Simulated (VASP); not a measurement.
# How k-mesh and plane-wave cutoff change a VASP run on Te2Au, part 2 of 3

Aim: find how far the k-mesh and plane-wave cutoff must be pushed for Te2Au, and what that costs. The atoms are off their equilibrium sites, so that forces can be compared too. The series runs use LDA. The atoms of the start are displaced at random from the sites of a C2/m cell.

VASP 6.6.1; LDA; plane waves and PAW (Te, Au).

Still holding for the runs below: This run has no spin polarisation. Its electron count is odd, so without a moment it is a metal by construction.

So far. Step 6 (K-mesh: 5 5 4): Against the run before the energy moves by +6.19 meV an atom and the pressure by +0.11 GPa, after 13 cycles in 8.8 s.

## Step 7: K-mesh: 7 7 5

The input, INCAR:

```
SYSTEM = Te2Au
PREC = Accurate
ENCUT = 400
EDIFF = 1E-06
NELM = 100
ISMEAR = -1
SIGMA = 0.05
LREAL = .FALSE.
ALGO = Normal
GGA = CA
NBANDS = 17
LASPH = .TRUE.
LORBIT = 11
LWAVE = .FALSE.
LCHARG = .FALSE.
KPAR = 4
ISIF = 2
```

The input, POSCAR:

```
Te2Au
1.0
    3.5973500000     -2.2073000000      0.0000000000
    3.5973500000      2.2073000000      0.0000000000
   -0.0033627501      0.0000000000      5.0702988849
Te Au
2 1
Direct
    0.6968720000      0.6977700000      0.2942090000
    0.3079330000      0.3122110000      0.7121490000
   -0.0030480000      0.0062200000     -0.0025790000
```

The input, KPOINTS:

```
Automatic mesh
0
Gamma
7 7 5
0 0 0
```

Potentials, in the order of the species: Te and Au (PBE family, release 64).

On the command line:

```sh
$ mpirun -np 4 vasp_std
```

Output:

```text
[... set-up lines as in an earlier step ...]
 entering main loop
       N       E                     dE             d eps       ncg     rms          rms(c)
DAV:   1     0.919912186229E+02    0.91991E+02   -0.81254E+03  4222   0.897E+02
DAV:   2    -0.929857704119E+01   -0.10129E+03   -0.99084E+02  5305   0.185E+02
DAV:   3    -0.130059931275E+02   -0.37074E+01   -0.36803E+01  4867   0.364E+01
DAV:   4    -0.130569444511E+02   -0.50951E-01   -0.50924E-01  6037   0.458E+00
[...]
DAV:  11    -0.122996409844E+02    0.64361E-04   -0.16012E-04  4835   0.118E-01    0.388E-02
DAV:  12    -0.122996381051E+02    0.28793E-05   -0.56958E-05  4831   0.601E-02    0.294E-02
DAV:  13    -0.122996377392E+02    0.36589E-06   -0.23878E-06  3990   0.119E-02
   1 F= -.12299638E+02 E0= -.12293153E+02  d E =-.129701E-01
```

The job ended after 18 s (4 MPI ranks of AMD EPYC 7R43, shared host; peak memory 0.8 GiB; 72 s of CPU time).

From OUTCAR (step 7):

```text
  Total       -0.8706325     -2.6548884     -1.4361797     -0.0199316     -0.0007875     -0.4506207
  in kB      -17.3235878    -52.8261832    -28.5766787     -0.3965925     -0.0156701     -8.9663167
  external PRESSURE =     -32.9088166 kB  Pullay stress =       0.0000000 kB

 POSITION                                       TOTAL-FORCE (eV/Angst)
 -----------------------------------------------------------------------------------
      5.01603      0.00198      1.49173        -0.176793      0.020003     -0.104960
      2.22848      0.00944      3.61081         0.161993      0.018102     -0.001136
      3.60541     -2.18684      5.05722         0.014800     -0.038105      0.106095
 -----------------------------------------------------------------------------------
    total drift:                                0.000010      0.000079     -0.000022

  FREE ENERGIE OF THE ION-ELECTRON SYSTEM (eV)
  ---------------------------------------------------
  free  energy   TOTEN  =       -12.2996377392 eV

  energy  without entropy=      -12.2866676163  energy(sigma->0) =      -12.29315268

[... 1 part as in an earlier step ...]

[... 2 further parts left out ...]
[key lines of the parts left out:]
E-fermi :   7.0980
```

Against the run before the energy moves by -1.63 meV an atom and the pressure by -0.01 GPa, after 13 cycles in 18 s.

## Step 8: K-mesh: 9 9 7

INCAR is that of step 7.

POSCAR is that of step 7.

The input, KPOINTS:

```
Automatic mesh
0
Gamma
9 9 7
0 0 0
```

On the command line:

```sh
$ mpirun -np 4 vasp_std
```

Output:

```text
[... set-up lines as in an earlier step ...]
 entering main loop
       N       E                     dE             d eps       ncg     rms          rms(c)
DAV:   1     0.916997506349E+02    0.91700E+02   -0.81717E+03  9784   0.898E+02
DAV:   2    -0.929918530686E+01   -0.10100E+03   -0.98497E+02 12235   0.184E+02
DAV:   3    -0.130112235674E+02   -0.37120E+01   -0.36829E+01 11218   0.364E+01
DAV:   4    -0.130618342805E+02   -0.50611E-01   -0.50574E-01 13896   0.456E+00
[...]
DAV:  11    -0.123032687728E+02    0.56667E-04   -0.14692E-04 11135   0.112E-01    0.384E-02
DAV:  12    -0.123032662471E+02    0.25257E-05   -0.50373E-05 10951   0.566E-02    0.290E-02
DAV:  13    -0.123032658738E+02    0.37327E-06   -0.21086E-06  8741   0.112E-02
   1 F= -.12303266E+02 E0= -.12297430E+02  d E =-.116726E-01
```

Wall time 42 s (4 MPI ranks); peak memory 1.3 GiB; 2.8 min of CPU time.

OUTCAR, selected parts (step 8):

```text
  Total       -0.8382546     -2.6473909     -1.4659350     -0.0210255     -0.0086734     -0.6019325
  in kB      -16.6793419    -52.6770001    -29.1687418     -0.4183591     -0.1725806    -11.9770755
  external PRESSURE =     -32.8416946 kB  Pullay stress =       0.0000000 kB

 POSITION                                       TOTAL-FORCE (eV/Angst)
 -----------------------------------------------------------------------------------
      5.01603      0.00198      1.49173        -0.167438      0.023230     -0.094557
      2.22848      0.00944      3.61081         0.151881      0.015767     -0.011232
      3.60541     -2.18684      5.05722         0.015557     -0.038997      0.105790
 -----------------------------------------------------------------------------------
    total drift:                                0.000012      0.000081     -0.000026

  FREE ENERGIE OF THE ION-ELECTRON SYSTEM (eV)
  ---------------------------------------------------
  free  energy   TOTEN  =       -12.3032658738 eV

  energy  without entropy=      -12.2915932430  energy(sigma->0) =      -12.29742956

[... 1 part as in an earlier step ...]

[... 2 further parts left out ...]
[key lines of the parts left out:]
E-fermi :   7.0784
```

Against the run before the energy moves by -1.43 meV an atom and the pressure by +0.01 GPa, after 13 cycles in 42 s.

## Step 9: K-mesh: 11 11 8

INCAR is that of step 8.

POSCAR is that of step 8.

The input, KPOINTS:

```
Automatic mesh
0
Gamma
11 11 8
0 0 0
```

On the command line:

```sh
$ mpirun -np 4 vasp_std
```

Output:

```text
[... set-up lines as in an earlier step ...]
 entering main loop
       N       E                     dE             d eps       ncg     rms          rms(c)
DAV:   1     0.919589276748E+02    0.91959E+02   -0.81784E+03 16834   0.899E+02
DAV:   2    -0.935476116669E+01   -0.10131E+03   -0.98776E+02 20903   0.185E+02
DAV:   3    -0.130133495065E+02   -0.36586E+01   -0.36287E+01 19287   0.363E+01
DAV:   4    -0.130625189419E+02   -0.49169E-01   -0.49144E-01 23518   0.451E+00
[...]
DAV:  11    -0.123034892238E+02    0.57589E-04   -0.14597E-04 18994   0.112E-01    0.381E-02
DAV:  12    -0.123034868527E+02    0.23710E-05   -0.50339E-05 19007   0.562E-02    0.293E-02
DAV:  13    -0.123034864444E+02    0.40836E-06   -0.21001E-06 14791   0.113E-02
   1 F= -.12303486E+02 E0= -.12297571E+02  d E =-.118304E-01
```

The job ended after 68 s (4 MPI ranks; peak memory 2 GiB).

Parts of OUTCAR (step 9):

```text
  Total       -0.8343197     -2.6786543     -1.5006369     -0.0205994     -0.0040831     -0.5810464
  in kB      -16.6010472    -53.2990705    -29.8592290     -0.4098812     -0.0812439    -11.5614888
  external PRESSURE =     -33.2531156 kB  Pullay stress =       0.0000000 kB

 POSITION                                       TOTAL-FORCE (eV/Angst)
 -----------------------------------------------------------------------------------
      5.01603      0.00198      1.49173        -0.177238      0.020375     -0.089603
      2.22848      0.00944      3.61081         0.161826      0.017984     -0.017118
      3.60541     -2.18684      5.05722         0.015412     -0.038359      0.106720
 -----------------------------------------------------------------------------------
    total drift:                                0.000011      0.000081     -0.000026

  FREE ENERGIE OF THE ION-ELECTRON SYSTEM (eV)
  ---------------------------------------------------
  free  energy   TOTEN  =       -12.3034864444 eV

  energy  without entropy=      -12.2916560034  energy(sigma->0) =      -12.29757122

[... 1 part as in an earlier step ...]

[... 2 further parts left out ...]
[key lines of the parts left out:]
E-fermi :   7.0905
```

Against the run before the energy moves by -0.05 meV an atom and the pressure by -0.04 GPa, after 13 cycles in 68 s.

## Step 10: The k-mesh series as a table

This step: convergence of LDA results with the mesh; plane waves and PAW (VASP 6.6.1).

No new run; the numbers come from the runs before.

Differences are taken from the run with 11 11 8. Results of the series, by row:

```tsv
setting	status	energy less the reference (meV/atom)	pressure (GPa)	largest force difference (meV/Å)	SCF cycles	wall time (s)
2 2 2	converged	62.8	-2.709	885.9	13	2.4
3 3 2	converged	-16.72	-3.233	633	13	2.6
3 3 3	converged	-3.111	-3.196	46.81	13	3
4 4 3	converged	-3.089	-3.397	98.7	13	5.4
5 5 4	converged	3.101	-3.285	33.57	13	8.8
7 7 5	converged	1.473	-3.291	15.98	13	18.4
9 9 7	converged	0.04722	-3.284	9.945	13	42
11 11 8	converged	0	-3.325	0	13	68
```

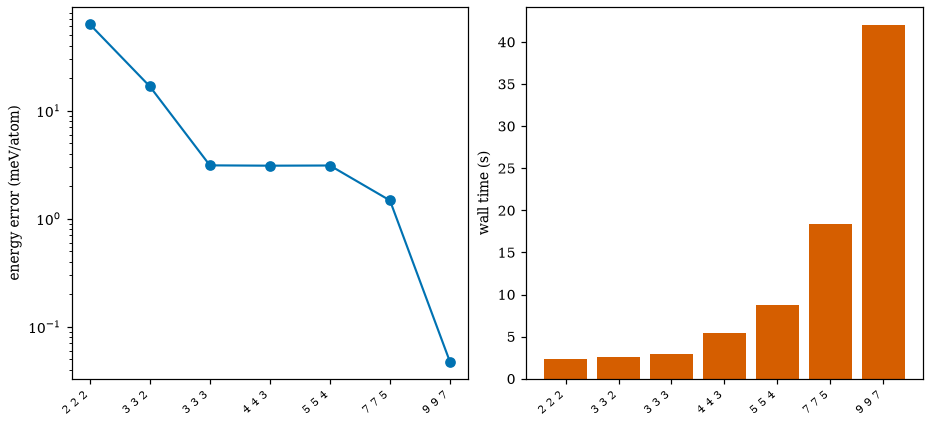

The energy error in size, against the reference run (errors under 0.01 are drawn at 0.01), and the wall time by setting.

## Step 11: Plane-wave cutoff: ENCUT = 140

This step: LDA; plane waves and PAW (Te, Au) (VASP 6.6.1).

The basis grows with ENCUT, and energy and stress both move with it.

INCAR, as its differences from that of step 9:

```diff
@@ -2,3 +2,3 @@
 PREC = Accurate
-ENCUT = 400
+ENCUT = 140
 EDIFF = 1E-06
```

POSCAR is that of step 9.

The input, KPOINTS:

```
Automatic mesh
0
Gamma
6 6 5
0 0 0
```

On the command line:

```sh
$ mpirun -np 4 vasp_std
```

Output:

```text
[... set-up lines as in an earlier step ...]
 entering main loop
       N       E                     dE             d eps       ncg     rms          rms(c)
DAV:   1     0.373061745009E+02    0.37306E+02   -0.45188E+03  3326   0.379E+02
DAV:   2    -0.127393687713E+02   -0.50046E+02   -0.48784E+02  3990   0.108E+02
DAV:   3    -0.140576367352E+02   -0.13183E+01   -0.13099E+01  3492   0.184E+01
DAV:   4    -0.140665651927E+02   -0.89285E-02   -0.89263E-02  4130   0.160E+00
DAV:   5    -0.140666422440E+02   -0.77051E-04   -0.77050E-04  3550   0.122E-01    0.291E+01
DAV:   6    -0.114659478389E+02    0.26007E+01   -0.16038E+01  3164   0.307E+01    0.107E+01
DAV:   7    -0.112094922361E+02    0.25646E+00   -0.99713E-01  3145   0.735E+00    0.515E+00
DAV:   8    -0.111674860343E+02    0.42006E-01   -0.16443E-01  3311   0.221E+00    0.181E+00
DAV:   9    -0.111608006144E+02    0.66854E-02   -0.26987E-02  3371   0.130E+00    0.745E-01
DAV:  10    -0.111605193527E+02    0.28126E-03   -0.18957E-03  3691   0.223E-01    0.200E-01
DAV:  11    -0.111604902252E+02    0.29128E-04   -0.22312E-04  3516   0.783E-02    0.461E-02
DAV:  12    -0.111604843199E+02    0.59052E-05   -0.18804E-05  3556   0.279E-02    0.231E-02
DAV:  13    -0.111604836088E+02    0.71109E-06   -0.20853E-06  2814   0.928E-03
   1 F= -.11160484E+02 E0= -.11152670E+02  d E =-.156272E-01
```

It took 3.6 s on 4 MPI ranks; peak memory 0.38 GiB; 13 s of CPU time.

OUTCAR, selected parts (step 11):

```text
   k-points           NKPTS =     92   k-points in BZ     NKDIM =     92   number of bands    NBANDS=     17

   ENCUT  =  140.0 eV  10.29 Ry    3.21 a.u.   4.07  4.07  4.89*2*pi/ulx,y,z

   NELECT =      23.0000    total number of electrons

 E-fermi :   7.0532

 k-point     1 :       0.0000    0.0000    0.0000
  band No.  band energies     occupation
    ...
      6       2.2262      2.00000
      7       2.3784      2.00000
      8       3.4208      2.00000
      9       5.9122      2.00000
     10       5.9906      2.00000
     11       7.1132      0.46355
     12       7.1917      0.11793
     13       7.7908      0.00000
     14       9.6084      0.00000
     15      10.0979      0.00000
    ...

  Total      -35.0160713    -37.3131940    -36.4877280     -0.0172678      0.0019185     -0.8598762
  in kB     -696.7394260   -742.4468929   -726.0220151     -0.3435897      0.0381739    -17.1095614
  external PRESSURE =    -721.7361113 kB  Pullay stress =       0.0000000 kB

 POSITION                                       TOTAL-FORCE (eV/Angst)
 -----------------------------------------------------------------------------------
      5.01603      0.00198      1.49173        -0.110729      0.015742     -0.106893
      2.22848      0.00944      3.61081         0.101721      0.020231      0.008020
      3.60541     -2.18684      5.05722         0.009008     -0.035973      0.098873
 -----------------------------------------------------------------------------------
    total drift:                                0.000410     -0.000235     -0.000105

  FREE ENERGIE OF THE ION-ELECTRON SYSTEM (eV)
  ---------------------------------------------------
  free  energy   TOTEN  =       -11.1604836088 eV

  energy  without entropy=      -11.1448564204  energy(sigma->0) =      -11.15267001

[... 3 parts as in an earlier step ...]

[... 12 further parts left out ...]
```

The k-mesh is coarse for a metal.

This step gave:

```
irreducible k-points    : 92
free energy (TOTEN)     : -11.16 eV
energy at zero smearing : -11.15 eV
Fermi energy            : 7.053 eV
pressure                : -72.17 GPa
```

The series starts at -3.7176 eV an atom and -72.17 GPa, after 13 cycles in 3.6 s.

## Step 12: Plane-wave cutoff: ENCUT = 170

INCAR, as its differences from that of step 11:

```diff
@@ -2,3 +2,3 @@
 PREC = Accurate
-ENCUT = 140
+ENCUT = 170
 EDIFF = 1E-06
```

POSCAR is that of step 11.

KPOINTS is that of step 11.

On the command line:

```sh
$ mpirun -np 4 vasp_std
```

Output:

```text
[... set-up lines as in an earlier step ...]
 entering main loop
       N       E                     dE             d eps       ncg     rms          rms(c)
DAV:   1     0.452041842305E+02    0.45204E+02   -0.50446E+03  3345   0.442E+02
DAV:   2    -0.117035748287E+02   -0.56908E+02   -0.55556E+02  4098   0.121E+02
DAV:   3    -0.132226289639E+02   -0.15191E+01   -0.15117E+01  3498   0.207E+01
DAV:   4    -0.132355353755E+02   -0.12906E-01   -0.12904E-01  4120   0.204E+00
[...]
DAV:  11    -0.120102490307E+02    0.48240E-04   -0.17602E-04  3533   0.981E-02    0.282E-02
DAV:  12    -0.120102468999E+02    0.21308E-05   -0.28610E-05  3642   0.383E-02    0.231E-02
DAV:  13    -0.120102467840E+02    0.11594E-06   -0.10096E-06  2081   0.603E-03
   1 F= -.12010247E+02 E0= -.12002608E+02  d E =-.152766E-01
```

The job ended after 5.2 s (4 MPI ranks; peak memory 0.42 GiB; 18 s of CPU time).

OUTCAR, selected parts (step 12):

```text
  Total      -11.8785781    -13.8068596    -12.8310086     -0.0188178      0.0002071     -0.6726478
  in kB     -236.3564324   -274.7248064   -255.3076130     -0.3744311      0.0041214    -13.3841467
  external PRESSURE =    -255.4629506 kB  Pullay stress =       0.0000000 kB

 POSITION                                       TOTAL-FORCE (eV/Angst)
 -----------------------------------------------------------------------------------
      5.01603      0.00198      1.49173        -0.119171      0.015320     -0.093175
      2.22848      0.00944      3.61081         0.112055      0.018220     -0.008771
      3.60541     -2.18684      5.05722         0.007116     -0.033540      0.101946
 -----------------------------------------------------------------------------------
    total drift:                                0.000155     -0.000083      0.000635

  FREE ENERGIE OF THE ION-ELECTRON SYSTEM (eV)
  ---------------------------------------------------
  free  energy   TOTEN  =       -12.0102467840 eV

  energy  without entropy=      -11.9949701407  energy(sigma->0) =      -12.00260846

[... 1 part as in an earlier step ...]

[... 2 further parts left out ...]
[key lines of the parts left out:]
E-fermi :   7.0603
```

Against the run before the energy moves by -283.31 meV an atom and the pressure by +46.63 GPa, after 13 cycles in 5.2 s.

## Step 13: Plane-wave cutoff: ENCUT = 210

INCAR, as its differences from that of step 12:

```diff
@@ -2,3 +2,3 @@
 PREC = Accurate
-ENCUT = 170
+ENCUT = 210
 EDIFF = 1E-06
```

POSCAR is that of step 12.

KPOINTS is that of step 12.

On the command line:

```sh
$ mpirun -np 4 vasp_std
```

Output:

```text
[... set-up lines as in an earlier step ...]
 entering main loop
       N       E                     dE             d eps       ncg     rms          rms(c)
DAV:   1     0.561803489204E+02    0.56180E+02   -0.56062E+03  3306   0.520E+02
DAV:   2    -0.110286113195E+02   -0.67209E+02   -0.65724E+02  4055   0.137E+02
DAV:   3    -0.130429960913E+02   -0.20144E+01   -0.20032E+01  3503   0.248E+01
DAV:   4    -0.130652170559E+02   -0.22221E-01   -0.22216E-01  4169   0.280E+00
[...]
DAV:  11    -0.122596500790E+02    0.46055E-04   -0.14064E-04  3550   0.101E-01    0.350E-02
DAV:  12    -0.122596482046E+02    0.18744E-05   -0.34313E-05  3743   0.457E-02    0.274E-02
DAV:  13    -0.122596480453E+02    0.15923E-06   -0.11055E-06  1954   0.687E-03
   1 F= -.12259648E+02 E0= -.12251899E+02  d E =-.154979E-01
```

Elapsed: 5.8 s, on 4 MPI ranks; peak memory 0.46 GiB; 21 s of CPU time.

Parts of OUTCAR (step 13):

```text
  Total       -2.4491557     -4.1711893     -3.2157600     -0.0197876      0.0012549     -0.5108433
  in kB      -48.7325751    -82.9970896    -63.9862403     -0.3937283      0.0249697    -10.1646090
  external PRESSURE =     -65.2386350 kB  Pullay stress =       0.0000000 kB

 POSITION                                       TOTAL-FORCE (eV/Angst)
 -----------------------------------------------------------------------------------
      5.01603      0.00198      1.49173        -0.142249      0.016881     -0.077020
      2.22848      0.00944      3.61081         0.128705      0.020630     -0.030205
      3.60541     -2.18684      5.05722         0.013544     -0.037511      0.107225
 -----------------------------------------------------------------------------------
    total drift:                               -0.000379      0.000420      0.000740

  FREE ENERGIE OF THE ION-ELECTRON SYSTEM (eV)
  ---------------------------------------------------
  free  energy   TOTEN  =       -12.2596480453 eV

  energy  without entropy=      -12.2441501894  energy(sigma->0) =      -12.25189912

[... 1 part as in an earlier step ...]

[... 2 further parts left out ...]
[key lines of the parts left out:]
E-fermi :   7.0734
```

Against the run before the energy moves by -83.10 meV an atom and the pressure by +19.02 GPa, after 13 cycles in 5.8 s.

## Step 14: Plane-wave cutoff: ENCUT = 230

INCAR, as its differences from that of step 13:

```diff
@@ -2,3 +2,3 @@
 PREC = Accurate
-ENCUT = 210
+ENCUT = 230
 EDIFF = 1E-06
```

POSCAR is that of step 13.

KPOINTS is that of step 13.

On the command line:

```sh
$ mpirun -np 4 vasp_std
```

Output:

```text
[... set-up lines as in an earlier step ...]
 entering main loop
       N       E                     dE             d eps       ncg     rms          rms(c)
DAV:   1     0.606038109875E+02    0.60604E+02   -0.59466E+03  3304   0.562E+02
DAV:   2    -0.108529384846E+02   -0.71457E+02   -0.69920E+02  4063   0.144E+02
DAV:   3    -0.130223793495E+02   -0.21694E+01   -0.21541E+01  3517   0.264E+01
DAV:   4    -0.130482845155E+02   -0.25905E-01   -0.25901E-01  4254   0.308E+00
[...]
DAV:  11    -0.122844242260E+02    0.60047E-04   -0.15939E-04  3532   0.114E-01    0.360E-02
DAV:  12    -0.122844220478E+02    0.21783E-05   -0.46794E-05  3669   0.530E-02    0.296E-02
DAV:  13    -0.122844217780E+02    0.26974E-06   -0.15522E-06  2168   0.877E-03
   1 F= -.12284422E+02 E0= -.12276678E+02  d E =-.154868E-01
```

It took 8.2 s on 4 MPI ranks; peak memory 0.47 GiB; 30 s of CPU time.

OUTCAR, selected parts (step 14):

```text
  Total       -1.2580708     -2.9715149     -1.9883603     -0.0199909      0.0015164     -0.4909823
  in kB      -25.0327214    -59.1263251    -39.5638043     -0.3977720      0.0301725     -9.7694208
  external PRESSURE =     -41.2409503 kB  Pullay stress =       0.0000000 kB

 POSITION                                       TOTAL-FORCE (eV/Angst)
 -----------------------------------------------------------------------------------
      5.01603      0.00198      1.49173        -0.150536      0.016904     -0.082551
      2.22848      0.00944      3.61081         0.137826      0.020833     -0.024855
      3.60541     -2.18684      5.05722         0.012710     -0.037737      0.107406
 -----------------------------------------------------------------------------------
    total drift:                               -0.000056     -0.000156      0.000082

  FREE ENERGIE OF THE ION-ELECTRON SYSTEM (eV)
  ---------------------------------------------------
  free  energy   TOTEN  =       -12.2844217780 eV

  energy  without entropy=      -12.2689349486  energy(sigma->0) =      -12.27667836

[... 1 part as in an earlier step ...]

[... 2 further parts left out ...]
[key lines of the parts left out:]
E-fermi :   7.0751
```

Against the run before the energy moves by -8.26 meV an atom and the pressure by +2.40 GPa, after 13 cycles in 8.2 s.

(Continued in part 3 of 3.)

[Lines on the potential files, build, host, timing and source positions are cut from VASP's logs without a mark.]

[Logs are printed without paths, hosts, clocks, repeated set-up lines and the standing remarks that a program may print on its own settings, such as how far it seeks lower states.]

[Hosts, paths, dates, database ids (printed as entryN), source tags and the programs' standing remarks are cut or masked in the printed files.]

[A measured line is paired with the nearest computed mode of its activity, which favours agreement.]

[In band tables of VASP the shares of atoms and orbitals are scaled to a sum of 1 inside the atoms' spheres.]
